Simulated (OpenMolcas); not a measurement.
Run report: Ti³⁺, multiconfigurational calculation

Ti³⁺, among 6 point charges of −2 e at 2.09 Å, octahedron (Oh), whose field is part of the energies. Computed at this level: state-averaged CASSCF, active space 1 electron in the shell 3d, basis ANO-RCC-VTZP, DKH2 scalar Hamiltonian, spin-orbit coupling by RASSI with atomic mean-field integrals (OpenMolcas).

Input file:
```
&GATEWAY
Coord
1

Ti 0.0 0.0 0.0
Basis=ANO-RCC-VTZP
Group=XYZ
NoMove
AngMom=0.0 0.0 0.0
AMFI
XField
3 Angstrom 0
2.090000 0.000000 0.000000 -2.000000
0.000000 2.090000 0.000000 -2.000000
0.000000 0.000000 2.090000 -2.000000
&SEWARD
&RASSCF
FileOrb=start.orb
Symmetry=1
Spin=2
nActEl=1 0 0
Inactive=3 6
Ras2=5 0
CIRoot=5 5 1
SDav=5
CIMx=300
Iter=120 100
PrWF=0.3
OrbListing=Nothing
MaxOrb=0
>>> COPY $Project.JobIph JOB001
&RASSI
NrOfJobIphs=1 5
1 2 3 4 5
IphNames
JOB001
EJob
SpinOrbit
DIPRint=1.0
SOCoupling=1000.0
Subsets=2
Property=9
'ANGMOM' 1 'ANGMOM' 2 'ANGMOM' 3 'MLTPL  1' 1 'MLTPL  1' 2 'MLTPL  1' 3
'AMFI' 1 'AMFI' 2 'AMFI' 3
SOProperty=3
'ANGMOM' 1 'ANGMOM' 2 'ANGMOM' 3
```

The file start.orb holds starting orbitals from an earlier step. A driver script formed the levels outside the program, from RASSI's spin-orbit matrix and the active-space energies, averaged over the components of each term or state.

Run as:
```bash
OMP_NUM_THREADS=1 MOLCAS_MEM=1689 MOLCAS_PROJECT=a pymolcas a.inp > a.log  # once for each step of the input, in one work folder
```

The program's output (extracts):
```
--- SEWARD ---
Basis set label: TI.ANO-RCC...6S5P3D2F1G.

      Electronic valence basis set:
      ------------------
      Associated Effective Charge  22.000000 au
      Associated Actual Charge     22.000000 au
      Nuclear Model: Point charge

      Shell  nPrim  nBasis  Cartesian Spherical Contaminant
         s      21       6        X
         p      15       5        X
         d      10       3                 X
         f       6       2                 X
         g       4       1                 X
                  Relativistic Douglas-Kroll-Hess integrals:
                    - DKH order of Hamiltonian: 2
                    - DKH order of Properties : 0
                  Atomic mean-field integrals
--- RASSCF ---
Wave function specifications:
      -----------------------------

      Number of closed shell electrons          18
      Number of electrons in active shells       1
      Max number of holes in RAS1 space          0
      Max nr of electrons in RAS3 space          0
      Number of inactive orbitals                9
      Number of active orbitals                  5
      Number of secondary orbitals              45
      Spin quantum number                      0.5
      State symmetry                             1
Orbital specifications:
      -----------------------

      Symmetry species                           1   2
                                                ag  au
      Frozen orbitals                            0   0
      Inactive orbitals                          3   6
      Active orbitals                            5   0
      RAS1 orbitals                              0   0
      RAS2 orbitals                              5   0
      RAS3 orbitals                              0   0
      Secondary orbitals                        22  23
      Deleted orbitals                           0   0
      Number of basis functions                 30  29
      Number of CSFs                             5
      Number of root(s) required                 5
      Iter CI   SX   CI       RASSCF       Energy    max ROT     max BLB   max BLB  Level Ln srch  Step   QN
          iter iter root      energy       change     param      element    value   shift minimum  type update
 Nr of preliminary CI iterations:   1
        1   1   10    0  -860.12077997    0.00E+00   2.10E-01*   4  10 2 -2.34E-01*  0.42   0.00    SX    NO
        2   1    9    0  -860.19724911   -7.65E-02*  3.68E-02    3  11 1 -5.19E-02*  0.52   0.00    SX    NO
        3   1    9    0  -860.19993617   -2.69E-03*  1.05E-02    3  11 1 -5.26E-03*  0.52   0.00    SX    NO
        4   1    8    0  -860.20010280   -1.67E-04* -3.07E-03    3  11 1 -2.51E-03*  0.52   0.00    SX    NO
        5   1    7    0  -860.20011751   -1.47E-05*  1.40E-03    6  12 2  6.25E-04*  0.52   1.46    LS   YES
        6   1    7    0  -860.20011913   -1.62E-06* -1.90E-04    6  15 2  3.24E-04*  0.53   1.01    QN   YES
        7   1    6    0  -860.20011925   -1.19E-07*  4.96E-05    6   9 2 -5.89E-05   0.53   1.20    QN   YES
        8   1    4    0  -860.20011926   -7.57E-09   3.33E-06    6   9 2 -4.93E-06   0.53   1.03    QN   YES
      Convergence after  8 iterations
        9   1    4    0  -860.20011926   -3.38E-11   3.33E-06    6   9 2 -8.04E-07   0.53   1.03    QN   YES
      Natural orbitals and occupation numbers for root  1
      sym 1:   1.000000  -0.000000   0.000000  -0.000000   0.000000
      Natural orbitals and occupation numbers for root  2
      sym 1:  -0.000000   0.000000   0.000000   1.000000   0.000000
      Natural orbitals and occupation numbers for root  3
      sym 1:   0.000000   1.000000   0.000000   0.000000  -0.000000
::    RASSCF root number  1 Total energy:   -860.21082955
::    RASSCF root number  2 Total energy:   -860.21082955
::    RASSCF root number  3 Total energy:   -860.21082955
::    RASSCF root number  4 Total energy:   -860.18405382
::    RASSCF root number  5 Total energy:   -860.18405382
--- RASSI ---
SPIN-FREE ENERGIES:
  (Shifted by EMIN (a.u.) =       -860.2108295472)

 SF State       Relative EMIN(au)   Rel lowest level(eV)    D:o, cm**(-1)      L_eff

     1             0.0000000000        0.0000000000              0.0000         2.0
     2             0.0000000000        0.0000000000              0.0000         2.0
     3             0.0000000000        0.0000000000              0.0000         2.0
     4             0.0267757288        0.7286046977           5876.5932         2.0
     5             0.0267757288        0.7286046977           5876.5932         2.0
     Dipole printing threshold changed to   1.00000000E+00
Eigenvalues of complex Hamiltonian:
   -----------------------------------
  (Shifted by EMIN (a.u.) =       -860.2108295472)

 SO State       Relative EMIN(au)   Rel lowest level(eV)    D:o, cm**(-1)     J-value

     1            -0.0003536756        0.0000000000              0.0000         1.7
     2            -0.0003536756        0.0000000000              0.0000         1.6
     3            -0.0003536756        0.0000000000              0.0000         1.4
     4            -0.0003536756        0.0000000000              0.0000         1.3
     5             0.0006563435        0.0274840194            221.6736         2.0
     6             0.0006563435        0.0274840194            221.6736         2.0
     7             0.0268012326        0.7389226949           5959.8135         2.1
     8             0.0268012326        0.7389226949           5959.8135         2.1
     9             0.0268012326        0.7389226949           5959.8135         1.2
    10             0.0268012326        0.7389226949           5959.8135         1.2
Weights of the five most important spin-orbit-free states for each spin-orbit state.

 SO State  Total energy (au)           Spin-free states, spin, and weights
 -------------------------------------------------------------------------------------------------------
    1        -0.000354       3 0.5  0.6660    2 0.5  0.1666    1 0.5  0.1664    5 0.5  0.0007    4 0.5  0.0002
    2        -0.000354       2 0.5  0.5242    1 0.5  0.2556    3 0.5  0.2193    5 0.5  0.0006    4 0.5  0.0004
    3        -0.000354       3 0.5  0.4467    1 0.5  0.4102    2 0.5  0.1421    4 0.5  0.0006    5 0.5  0.0004
    4        -0.000354       1 0.5  0.4999    2 0.5  0.4992    4 0.5  0.0007    5 0.5  0.0002    3 0.5  0.0000
    5         0.000656       1 0.5  0.3333    3 0.5  0.3333    2 0.5  0.3333    5 0.5  0.0000    4 0.5  0.0000
    6         0.000656       3 0.5  0.3333    2 0.5  0.3333    1 0.5  0.3333    4 0.5  0.0000    5 0.5  0.0000
    7         0.026801       5 0.5  0.9991    2 0.5  0.0005    3 0.5  0.0005    1 0.5  0.0000    4 0.5  0.0000
    8         0.026801       5 0.5  0.9991    2 0.5  0.0005    3 0.5  0.0005    1 0.5  0.0000    4 0.5  0.0000
    9         0.026801       4 0.5  0.9991    1 0.5  0.0006    3 0.5  0.0002    2 0.5  0.0002    5 0.5  0.0000
   10         0.026801       4 0.5  0.9991    1 0.5  0.0006    3 0.5  0.0002    2 0.5  0.0002    5 0.5  0.0000
 -------------------------------------------------------------------------------------------------------
```

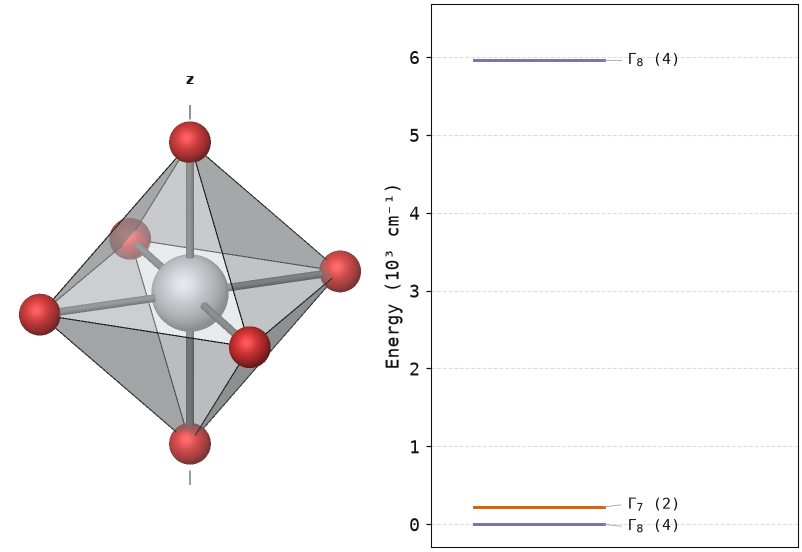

Figure 1. Ti³⁺ (3d) among 6 point charges of −2 e at 2.09 Å, arranged as: octahedron (Oh), with its levels. Labels give the representation in O, Td, D4 or D3 as the site allows (double group for half-integer spin) where it could be assigned and, in brackets, the degeneracy; spin-free states, where drawn, share the zero of the spin-orbit levels. The ground level is Γ₈, 4-fold degenerate, 100 % from states of spin multiplicity 2. The next level lies at 222 cm⁻¹ (Γ₇).

Key numbers:

- outcome: converged
- energy of the lowest spin-free term: −860.21083 hartree
- energy of the lowest spin-orbit level: −860.21118 hartree
- largest spread among components of a term: 0.0 cm⁻¹
- hardware: 1 thread of Arm Neoverse V1, 24 GiB of memory available, shared host
- wall time: 1.9 s
- peak memory: 0.35 GiB

Remarks:

Limits: point charges lack covalency, field too small at true ligand charges.
